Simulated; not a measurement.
# BC: what a guessed cell relaxes into, part 2 of 3

Aim: relax a trial structure of BC and see where it ends.

DFT PBE+D3(BJ), scalar-relativistic, plane waves, PAW. The steps go on from the part before.

## 4. A loose first relaxation

Input file input.yaml:

```yaml
crystal:
  lattice:
    - [2.73782817, 0.0, 0.0]
    - [-1.36891409, 2.37102875, 0.0]
    - [0.0, 0.0, 7.14]
  atoms:
    - { symbol: B, position: [0.33333333, 0.66666667, 0.75] }
    - { symbol: B, position: [0.66666667, 0.33333333, 0.25] }
    - { symbol: C, position: [0.66666667, 0.33333333, 0.75] }
    - { symbol: C, position: [0.33333333, 0.66666667, 0.25] }
basis:
  ecutwfc: 420
kpoints:
  mp_grid: { grid: [6, 6, 4] }
hamiltonian:
  xc: pbe
  dispersion: d3bj
scf:
  occupations: { method: gaussian, width: 0.1 }
  lower_state_search: "off"
output:
  forces: true
  stress: true
  eigenvalues: true
relax:
  adjacent_minimum: "off"
  f_tol: 0.04
  max_steps: 70
  cell: { stress_tol: 0.4 }
```

Started as:

```
dft run input.yaml --threads 1 --pin off --max-ram 2048MiB --backend cpu --events-out ev --progress --plain --runs-dir out
```

Output:

```text
Warning: RAYON_NUM_THREADS=1 ignored (pool sized by the plan → 1); use --threads N
Engine: dft, x86_64-unknown-linux-gnu
Pseudopotentials: kind: paw
Pseudopotential: B, paw, valence charge 3, recommended cutoff 420 eV (normal), B.paw
Pseudopotential: C, paw, valence charge 4, recommended cutoff 420 eV (normal), C.paw
Functional definition: PBE
  parameter kappa = 0.804
  parameter beta = 0.06672455060314922
  exchange = pbe_x(kappa = kappa, mu = beta*pi^2/3)
  correlation = pbe_c(beta = beta)
Crystal: 4 atoms, lattice volume = 46.349 Å³
Basis set: ecut = 420 eV, 881 PW (Γ), exchange–correlation on 40×40×96 points (8 copies of the dense FFT grid, shifted against one another)
Bands: 11, of which v1, the nominal top of the filled ones, is band 7 counted from 1 (6 counted from 0)
Symmetry: 24 space group operations
Space group: P63/mmc (ITA 194), of the structure as read, at distance tolerance 3.6e-5 Å
k-points: 21 of 144
Non-local potential: B, projectors of the file, l = 0: 2, l = 1: 2, l = 2: 1
Non-local potential: C, projectors of the file, l = 0: 2, l = 1: 2, l = 2: 1
PAW form: soft (Blöchl's): semilocal exchange-correlation on the pseudo side does not see the compensation charge
PAW one-centre angular grid: B, 110 points (default); XC on 64 Gauss nodes
PAW one-centre angular grid: C, 110 points (default); XC on 64 Gauss nodes
Initial density: superposition of atomic densities (neutral atoms: chi_scale 0, normalization atom), corrected by the library's trained network
Initial wavefunctions: pseudopotential atomic-orbital guess
Functional: x = pbe(κ = 0.804, μ = 0.2195149727645171), c = pbe(β = 0.06672455060314922)
SCF iter   1: F=—  HF=-811.794013 eV  |F-HF|=—  |Δ(HF+E_count)|=         —  Δρ=1.62e-2  dr2=1.10e-1  ethr=1.77e-3  ⟨swp⟩=5.7  Hψ=1343  notcnv=0
preconditioner: auto → none  [insulator: Δε(μ)=0.178 eV  Ē_g=11.182 eV  σ=0.100 eV  W_gap=0.79  n_scr=4 (ndim 8)  ℏωp=20.4 eV  f_vac=0.008  D(μ)=2.30/eV (n_scr^D=24)  ε∞_Penn≈4.3]
SCF iter   2: F=—  HF=-811.764288 eV  |F-HF|=—  |Δ(HF+E_count)|=   2.97e-2  Δρ=1.72e-3  dr2=1.12e-3  ethr=7.88e-4  ⟨swp⟩=1.9  Hψ=461  notcnv=0  defer=10
SCF iter   3: F=—  HF=-811.764722 eV  |F-HF|=—  |Δ(HF+E_count)|=   4.34e-4  Δρ=6.22e-4  dr2=9.14e-5  ethr=8.03e-6  ⟨swp⟩=2.4  Hψ=357  notcnv=0  defer=10
SCF iter   4: F=—  HF=-811.764941 eV  |F-HF|=—  |Δ(HF+E_count)|=   2.20e-4  Δρ=3.20e-4  dr2=4.55e-5  ethr=6.53e-7  ⟨swp⟩=2.2  Hψ=351  notcnv=0  defer=10
SCF iter   5: F=—  HF=-811.764935 eV  |F-HF|=—  |Δ(HF+E_count)|=   6.57e-6  Δρ=1.04e-4  dr2=4.98e-6  ethr=3.25e-7  ⟨swp⟩=1.9  Hψ=306  notcnv=0  defer=10
SCF iter   6: F=—  HF=-811.764934 eV  |F-HF|=—  |Δ(HF+E_count)|=   8.82e-7  Δρ=2.89e-5  dr2=2.85e-7  ethr=3.56e-8  ⟨swp⟩=2.2  Hψ=359  notcnv=0  defer=10
SCF iter   7: F=-811.764934 eV  HF=-811.764934 eV  |F-HF|=3.34e-10  |Δ(HF+E_count)|=   4.50e-8  Δρ=1.97e-6  dr2=9.70e-10  ethr=7.14e-10  ⟨swp⟩=5.9  Hψ=978  notcnv=0
SCF 1 converged in 7 iterations: F = -811.764934 eV  dr2 = 9.70e-10
relax step   1: F+E_penalty+E_count = -811.76493378 eV  Δ(F+E_penalty+E_count) = +0.000e0 eV  max|allowed force component| = 2.660e-16 eV/Å  Δτ_max = 0.0000 Å  P = -10.030 GPa  Ω = 46.349 Å³  (7 SCF iters, dr2 threshold 1.00e-7 eV, accepted)
Crystal: 4 atoms, lattice volume = 42.910 Å³
Basis set: ecut = 420 eV, 857 PW (Γ), exchange–correlation on 40×40×96 points (8 copies of the dense FFT grid, shifted against one another)
Initial density: handed on by an earlier stage of this run
Initial wavefunctions: those handed on with the density
iter 1 solved again at ethr=6.01e-4 eV; its pass at ethr=3.10e-3 eV (dr2=8.42e-2 eV) is discarded
SCF iter   1: F=—  HF=-811.915234 eV  |F-HF|=—  |Δ(HF+E_count)|=         —  Δρ=1.21e-2  dr2=8.71e-2  ethr=6.01e-4  ⟨swp⟩=1.0  Hψ=1899  notcnv=0
preconditioner: auto → none  [metal: Δε(μ)=0.038 eV  Ē_g=11.641 eV  σ=0.100 eV  W_gap=0.21  n_scr=4 (ndim 8)  ℏωp=21.2 eV  f_vac=0.000  D(μ)=5.19/eV (n_scr^D=70)]
SCF iter   2: F=—  HF=-811.895051 eV  |F-HF|=—  |Δ(HF+E_count)|=   2.02e-2  Δρ=4.25e-3  dr2=6.25e-3  ethr=6.01e-4  ⟨swp⟩=2.7  Hψ=360  notcnv=0
SCF iter   3: F=—  HF=-811.894769 eV  |F-HF|=—  |Δ(HF+E_count)|=   2.82e-4  Δρ=1.90e-3  dr2=1.06e-3  ethr=4.47e-5  ⟨swp⟩=1.4  Hψ=255  notcnv=0
SCF iter   4: F=—  HF=-811.894935 eV  |F-HF|=—  |Δ(HF+E_count)|=   1.66e-4  Δρ=1.69e-4  dr2=6.10e-6  ethr=7.60e-6  ⟨swp⟩=2.6  Hψ=381  notcnv=0
SCF iter   5: F=—  HF=-811.894954 eV  |F-HF|=—  |Δ(HF+E_count)|=   1.82e-5  Δρ=3.76e-5  dr2=6.19e-7  ethr=4.35e-8  ⟨swp⟩=2.2  Hψ=361  notcnv=0
SCF iter   6: F=-811.894953 eV  HF=-811.894953 eV  |F-HF|=1.42e-8  |Δ(HF+E_count)|=   1.97e-7  Δρ=1.01e-5  dr2=3.26e-8  ethr=2.86e-9  ⟨swp⟩=5.9  Hψ=1278  notcnv=0
SCF 2 converged in 6 iterations: F = -811.894953 eV  dr2 = 3.26e-8
relax step   2: F+E_penalty+E_count = -811.89495347 eV  Δ(F+E_penalty+E_count) = -1.300e-1 eV  max|allowed force component| = 4.510e-16 eV/Å  Δτ_max = 0.0000 Å  P = -5.324 GPa  Ω = 42.910 Å³  energy of the carried Pulay correction = +6.818e-3 eV  (6 SCF iters, dr2 threshold 4.00e-7 eV, accepted)
Crystal: 4 atoms, lattice volume = 39.869 Å³
Basis set: ecut = 420 eV, 771 PW (Γ), exchange–correlation on 40×40×96 points (8 copies of the dense FFT grid, shifted against one another)
iter 1 solved again at ethr=8.60e-4 eV; its pass at ethr=3.10e-3 eV (dr2=1.20e-1 eV) is discarded
SCF iter   1: F=—  HF=-812.017983 eV  |F-HF|=—  |Δ(HF+E_count)|=         —  Δρ=1.66e-2  dr2=1.24e-1  ethr=8.60e-4  ⟨swp⟩=1.0  Hψ=1885  notcnv=0
preconditioner: auto → none  [metal: Δε(μ)=0.093 eV  Ē_g=11.848 eV  σ=0.100 eV  W_gap=0.43  n_scr=4 (ndim 8)  ℏωp=22.0 eV  f_vac=0.000  D(μ)=3.15/eV (n_scr^D=36)]
SCF iter   2: F=—  HF=-811.982122 eV  |F-HF|=—  |Δ(HF+E_count)|=   3.59e-2  Δρ=3.15e-3  dr2=3.93e-3  ethr=8.60e-4  ⟨swp⟩=3.1  Hψ=446  notcnv=0
SCF iter   3: F=—  HF=-811.982139 eV  |F-HF|=—  |Δ(HF+E_count)|=   1.67e-5  Δρ=1.68e-3  dr2=5.41e-4  ethr=2.81e-5  ⟨swp⟩=1.8  Hψ=357  notcnv=0
SCF iter   4: F=—  HF=-811.982350 eV  |F-HF|=—  |Δ(HF+E_count)|=   2.11e-4  Δρ=1.19e-4  dr2=5.23e-6  ethr=3.86e-6  ⟨swp⟩=2.6  Hψ=370  notcnv=0
SCF iter   5: F=—  HF=-811.982356 eV  |F-HF|=—  |Δ(HF+E_count)|=   5.59e-6  Δρ=5.48e-5  dr2=8.61e-7  ethr=3.73e-8  ⟨swp⟩=2.1  Hψ=361  notcnv=0
SCF iter   6: F=-811.982356 eV  HF=-811.982356 eV  |F-HF|=2.04e-8  |Δ(HF+E_count)|=   2.03e-7  Δρ=1.32e-5  dr2=4.44e-8  ethr=2.86e-9  ⟨swp⟩=5.3  Hψ=1152  notcnv=0
SCF 3 converged in 6 iterations: F = -811.982356 eV  dr2 = 4.44e-8
relax step   3: F+E_penalty+E_count = -811.98235577 eV  Δ(F+E_penalty+E_count) = -8.740e-2 eV  max|allowed force component| = 5.193e-16 eV/Å  Δτ_max = 0.0000 Å  P = -0.213 GPa  Ω = 39.869 Å³  energy of the carried Pulay correction = +1.324e-2 eV  (6 SCF iters, dr2 threshold 4.00e-7 eV, accepted)
[... from here on, the SCF cycles and remarks between the steps are left out ...]
relax step   4: F+E_penalty+E_count = -812.09571705 eV  Δ(F+E_penalty+E_count) = -1.134e-1 eV  max|allowed force component| = 3.631e-16 eV/Å  Δτ_max = 0.0000 Å  P = +3.161 GPa  Ω = 37.375 Å³  energy of the carried Pulay correction = +1.874e-2 eV  (6 SCF iters, dr2 threshold 4.00e-7 eV, accepted)
relax step   5: F+E_penalty+E_count = -812.22213547 eV  Δ(F+E_penalty+E_count) = -1.264e-1 eV  max|allowed force component| = 3.978e-16 eV/Å  Δτ_max = 0.0000 Å  P = +2.396 GPa  Ω = 35.506 Å³  energy of the carried Pulay correction = +2.290e-2 eV  (6 SCF iters, dr2 threshold 4.00e-7 eV, accepted)
relax step   6: F+E_penalty+E_count = -812.38708500 eV  Δ(F+E_penalty+E_count) = -1.649e-1 eV  max|allowed force component| = 7.008e-16 eV/Å  Δτ_max = 0.0000 Å  P = -0.943 GPa  Ω = 33.865 Å³  energy of the carried Pulay correction = +2.664e-2 eV  (6 SCF iters, dr2 threshold 4.00e-7 eV, accepted)
relax step   7: F+E_penalty+E_count = -812.51776643 eV  Δ(F+E_penalty+E_count) = -1.307e-1 eV  max|allowed force component| = 3.400e-16 eV/Å  Δτ_max = 0.0000 Å  P = -1.382 GPa  Ω = 31.985 Å³  energy of the carried Pulay correction = +3.132e-2 eV  (6 SCF iters, dr2 threshold 4.00e-7 eV, accepted)
relax step   8: F+E_penalty+E_count = -812.65351731 eV  Δ(F+E_penalty+E_count) = -1.358e-1 eV  max|allowed force component| = 5.100e-16 eV/Å  Δτ_max = 0.0000 Å  P = +0.554 GPa  Ω = 29.980 Å³  energy of the carried Pulay correction = +3.669e-2 eV  (6 SCF iters, dr2 threshold 4.00e-7 eV, accepted)
relax step   9: F+E_penalty+E_count = -812.21365837 eV  Δ(F+E_penalty+E_count) = +4.399e-1 eV  max|allowed force component| = 4.441e-16 eV/Å  Δτ_max = 0.0000 Å  P = -25.381 GPa  Ω = 31.864 Å³  energy of the carried Pulay correction = +3.016e-2 eV  (6 SCF iters, dr2 threshold 4.00e-7 eV, rejected (line search))
relax step  10: F+E_penalty+E_count = -812.62600769 eV  Δ(F+E_penalty+E_count) = +2.751e-2 eV  max|allowed force component| = 9.622e-16 eV/Å  Δτ_max = 0.0000 Å  P = +4.761 GPa  Ω = 28.941 Å³  energy of the carried Pulay correction = +3.963e-2 eV  (7 SCF iters, rejected (line search))
relax step  11: F+E_penalty+E_count = -812.65642316 eV  Δ(F+E_penalty+E_count) = -2.906e-3 eV  max|allowed force component| = 3.608e-16 eV/Å  Δτ_max = 0.0000 Å  P = +0.623 GPa  Ω = 29.770 Å³  energy of the carried Pulay correction = +3.725e-2 eV  (6 SCF iters, accepted)
relax step  12: F+E_penalty+E_count = -812.65637114 eV  Δ(F+E_penalty+E_count) = +5.202e-5 eV  max|allowed force component| = 2.267e-16 eV/Å  Δτ_max = 0.0000 Å  P = +0.159 GPa  Ω = 29.848 Å³  energy of the carried Pulay correction = +3.702e-2 eV  (6 SCF iters, dr2 threshold 4.00e-7 eV, accepted)
relax step  13: F+E_penalty+E_count = -812.64944815 eV  Δ(F+E_penalty+E_count) = +6.923e-3 eV  max|allowed force component| = 4.233e-16 eV/Å  Δτ_max = 0.0000 Å  P = -0.202 GPa  Ω = 29.848 Å³  stress off target by 4.41e-1 GPa  SCF on the basis re-selected at this cell (its energy is not comparable with the rows above)  (6 SCF iters)
relax step  14: F+E_penalty+E_count = -812.64960767 eV  Δ(F+E_penalty+E_count) = -1.595e-4 eV  max|allowed force component| = 3.816e-16 eV/Å  Δτ_max = 0.0000 Å  P = -0.050 GPa  Ω = 29.808 Å³  energy of the carried Pulay correction = +1.103e-4 eV  (6 SCF iters, dr2 threshold 4.00e-7 eV, accepted)
iter 1 solved again at ethr=3.85e-8 eV; its pass at ethr=3.10e-3 eV (dr2=5.39e-6 eV) is discarded
SCF iter   1: F=—  HF=-812.649489 eV  |F-HF|=—  |Δ(HF+E_count)|=         —  Δρ=6.86e-6  dr2=1.55e-9  ethr=3.85e-8  ⟨swp⟩=3.1  Hψ=1955  notcnv=0
preconditioner: auto → none  [insulator: Δε(μ)=0.119 eV  Ē_g=12.482 eV  σ=0.100 eV  W_gap=0.60  n_scr=2 (ndim 8)  ℏωp=25.4 eV  f_vac=0.000  D(μ)=0.66/eV (n_scr^D=2)  ε∞_Penn≈5.2]
SCF iter   2: F=—  HF=-812.649514 eV  |F-HF|=—  |Δ(HF+E_count)|=   2.51e-5  Δρ=3.66e-6  dr2=4.22e-10  ethr=1.10e-11  ⟨swp⟩=2.6  Hψ=396  notcnv=0
iter 3 did not close the SCF: its close was put off for the readings that it lacked (scf_convergence_deferred on its scf_iter line)
SCF iter   3: F=-812.649514 eV  HF=-812.649514 eV  |F-HF|=1.06e-11  |Δ(HF+E_count)|=   4.66e-9  Δρ=2.97e-7  dr2=1.13e-11  ethr=3.01e-12  ⟨swp⟩=2.0  Hψ=378  notcnv=0
iter 4 did not close the SCF: its close was put off for the readings that it lacked (scf_convergence_deferred on its scf_iter line)
SCF iter   4: F=-812.649514 eV  HF=-812.649514 eV  |F-HF|=2.05e-12  |Δ(HF+E_count)|=  1.25e-11  Δρ=1.12e-7  dr2=7.99e-13  ethr=1.00e-12  ⟨swp⟩=1.0  Hψ=231  notcnv=0
iter 5 did not close the SCF: its close was put off for the readings that it lacked (scf_convergence_deferred on its scf_iter line)
SCF iter   5: F=-812.649514 eV  HF=-812.649514 eV  |F-HF|=1.14e-13  |Δ(HF+E_count)|=  1.82e-12  Δρ=3.88e-8  dr2=2.92e-13  ethr=1.00e-12  ⟨swp⟩=1.0  Hψ=231  notcnv=0
iter 6 did not close the SCF: its close was put off for the readings that it lacked (scf_convergence_deferred on its scf_iter line)
SCF iter   6: F=-812.649514 eV  HF=-812.649514 eV  |F-HF|=0.00e0  |Δ(HF+E_count)|=  2.27e-13  Δρ=1.29e-8  dr2=2.62e-14  ethr=1.00e-12  ⟨swp⟩=1.0  Hψ=231  notcnv=0
SCF iter   7: F=-812.649514 eV  HF=-812.649514 eV  |F-HF|=2.27e-13  |Δ(HF+E_count)|=  2.27e-13  Δρ=4.62e-9  dr2=4.93e-15  ethr=1.00e-12  ⟨swp⟩=1.1  Hψ=558  notcnv=0
SCF 15 converged in 7 iterations: F = -812.649514 eV  dr2 = 4.93e-15
relax step  15: F+E_penalty+E_count = -812.64951436 eV  Δ(F+E_penalty+E_count) = +9.332e-5 eV  max|allowed force component| = 2.498e-16 eV/Å  Δτ_max = 0.0000 Å  P = -0.053 GPa  Ω = 29.808 Å³  stress off target by 9.90e-2 GPa  SCF on the basis re-selected at this cell (its energy is not comparable with the rows above)  (7 SCF iters)
basis re-selected at this cell: Δ(F+E_penalty+E_count) = +9.332e-5 eV, ΔP = -0.003 GPa vs the last step (what re-selecting the basis moved, of the pressure what is left beyond the Pulay correction that the steps carried, after the strain that the cell walked since its last selection, with what the two solves' SCF thresholds leave and, on support functions, any second-order correction that the steps lacked; it is no measure of the basis error at this ecutwfc). This SCF's stress stands 9.90e-2 GPa from its target on what of the cell is left free (relax.cell.stress_tol is 4.00e-1 GPa) and its largest allowed force component is 2.50e-16 eV/Å (relax.f_tol is 4.00e-2 eV/Å): within both
SCF converged after 7 iterations
Free energy (F): -812.649514 eV
Harris-Foulkes:  -812.649514 eV  (|F-HF|=2.27e-13)
Internal energy: -812.646212 eV  (E = F + TS)
E sigma→0 (E₀):  -812.647863 eV
Entropy (-TS):   -0.003302 eV (-0.826 meV/atom)
Fermi energy:    7.955338 eV
--- Per-component energies (eV) ---
  E_band       = 25.900412
  E_kinetic    = 273.205964
  E_local      = -217.115849  (includes V_loc(G=0)·N_el)
  E_nonlocal   = 79.460825
  E_hartree    = 51.204816
  E_xc         = -159.520329
  E_vxc        = -194.130052  (∫ρ·V_xc dr)
  E_paw        = -355.105349  (= ΣΔE_a)
  E_vpaw       = -17.930117  (= ΣTr[D̂ρ^β])
  E_aug_tail   = 0.000007  (compensation charges beyond the density's cutoff)
  E_ewald      = -483.954718
  E_disp       = -0.821579  (pairwise vdW)
  E_smearing   = -0.003302  (= −TS)
  E_closure    = -0.000000  (closes the sum)
  Σ components = -812.649514   (vs F -812.649514, Δ=0.00e0)
--- Forces (eV/Å), atoms counted from 1 ---
  atom   1  B     -0.00000000     0.00000000     0.00000000
  atom   2  B      0.00000000    -0.00000000    -0.00000000
  atom   3  C      0.00000000    -0.00000000    -0.00000000
  atom   4  C     -0.00000000     0.00000000     0.00000000
  max |Σ_I F_I| component: 3.70e-17 eV/Å
--- Stress (GPa, compression-positive) ---
       -0.099023       0.000000       0.000000
        0.000000      -0.099023       0.000000
        0.000000       0.000000       0.038143
  P = ⅓ Tr σ = -0.0533 GPa (-0.533 kbar)
--- Band table (eV; the first three rows and the last of 21) ---
  k-point 0: bands = ["-7.7812", "-3.9115", "0.1943", "7.4198", "7.4198", "8.7108", "8.7108", "10.5558", "16.9280", "16.9280", "17.6231"]
  k-point 1: bands = ["-7.4487", "-4.9960", "1.9067", "7.5893", "7.5893", "8.5004", "8.5004", "8.6835", "17.1547", "17.1547", "17.5670"]
  k-point 2: bands = ["-6.4746", "-6.4746", "5.1833", "5.1833", "8.0242", "8.0242", "8.0242", "8.0242", "17.7465", "17.7465", "17.7811"]
  k-point 20: bands = ["-2.0306", "-2.0306", "1.0328", "1.0328", "1.8100", "1.8100", "9.6851", "9.6851", "12.2473", "12.2473", "19.8598"]
--- Relaxed structure (13 steps of the walk, 11 accepted, 2 SCFs on fresh bases) ---
  F+E_penalty+E_count = -812.64951436 eV   max|allowed force component| = 2.498e-16 eV/Å   (the final SCF, on the basis selected at the relaxed cell)
  cell:  # Å, volume = 29.8084 Å³
    - [2.7212773932090815, 2.869300404161037e-9, 1.8966262164883103e-26]
    - [-1.3606386990894275, 2.3566953518287086, 1.5577908971827177e-17]
    - [1.1484520807676183e-33, 4.6910553155715156e-17, 4.647966687916794]
  atoms:
    - { symbol: B, position: [0.33333333333333326, 0.6666666666666666, 0.7500000000000001] }
    - { symbol: B, position: [0.6666666666666666, 0.33333333333333337, 0.25000000000000006] }
    - { symbol: C, position: [0.6666666666666666, 0.33333333333333337, 0.7500000000000001] }
    - { symbol: C, position: [0.33333333333333326, 0.6666666666666666, 0.25000000000000006] }
```

Wall time 20 s (1 thread of Intel Xeon Platinum 8259CL at 2.50GHz (Skylake/Cascade Lake), shared host); peak memory 0.34 GiB.

The steps of the relaxation:

| step | energy from step 1 (eV/cell) | largest force component (eV/Å) | pressure (GPa) | volume (Å³) |
| --- | --- | --- | --- | --- |
| 1 | 0.0000 | 0.0000 | -10.03 | 46.35 |
| 2 | -0.1300 | 0.0000 | -5.32 | 42.91 |
| 3 | -0.2174 | 0.0000 | -0.21 | 39.87 |
| 4 | -0.3308 | 0.0000 | 3.16 | 37.38 |
| 5 | -0.4572 | 0.0000 | 2.40 | 35.51 |
| 6 | -0.6222 | 0.0000 | -0.94 | 33.86 |
| 7 | -0.7528 | 0.0000 | -1.38 | 31.99 |
| 8 | -0.8886 | 0.0000 | 0.55 | 29.98 |
| 9 | -0.4487 | 0.0000 | -25.38 | 31.86 |
| 10 | -0.8611 | 0.0000 | 4.76 | 28.94 |
| 11 | -0.8915 | 0.0000 | 0.62 | 29.77 |
| 12 | -0.8914 | 0.0000 | 0.16 | 29.85 |
| 13 | -0.8845 | 0.0000 | -0.20 | 29.85 |
| 14 | -0.8847 | 0.0000 | -0.05 | 29.81 |
| 15 | -0.8846 | 0.0000 | -0.05 | 29.81 |

Step 1 is the start. Steps 13, 15 each repeat the geometry before them on a plane-wave basis chosen anew, so the energy can jump there without any move. Steps 9, 10 were tried and not accepted.

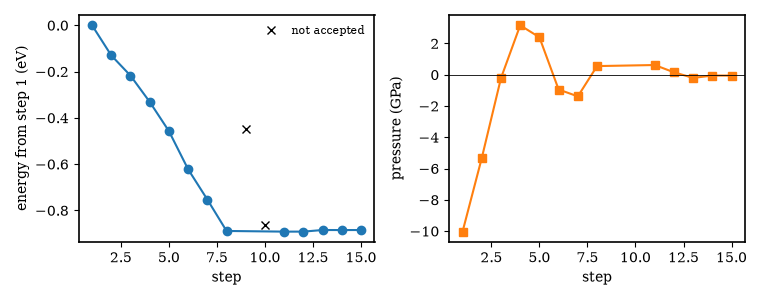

Energy and pressure along the relaxation.

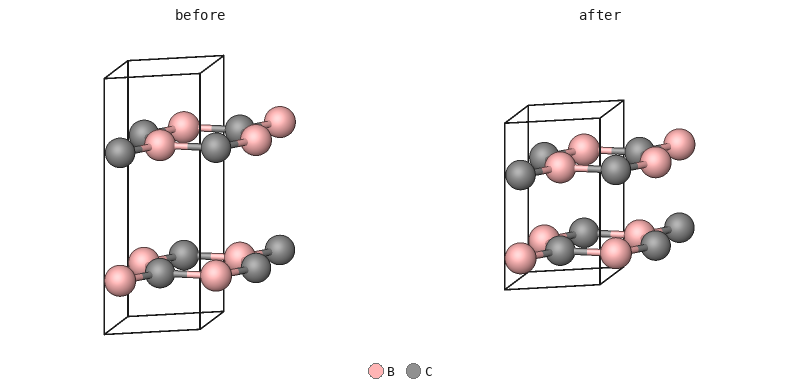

Before and after, at one scale.

|  | before | after | change |
| --- | --- | --- | --- |
| a (Å) | 2.738 | 2.721 | -0.6 % |
| b (Å) | 2.738 | 2.721 | -0.6 % |
| c (Å) | 7.140 | 4.648 | -34.9 % |
| volume (Å³/atom) | 11.59 | 7.45 | -35.7 % |
| shortest distance (Å) | 1.581 | 1.571 | -0.6 % |
| space group (0.01 Å) | P6_3/mmc | P6_3/mmc | same |

The run keeps the 24 symmetry operations of the start, so it could not have lowered the symmetry.

(Part 2 of 3 ends here.)
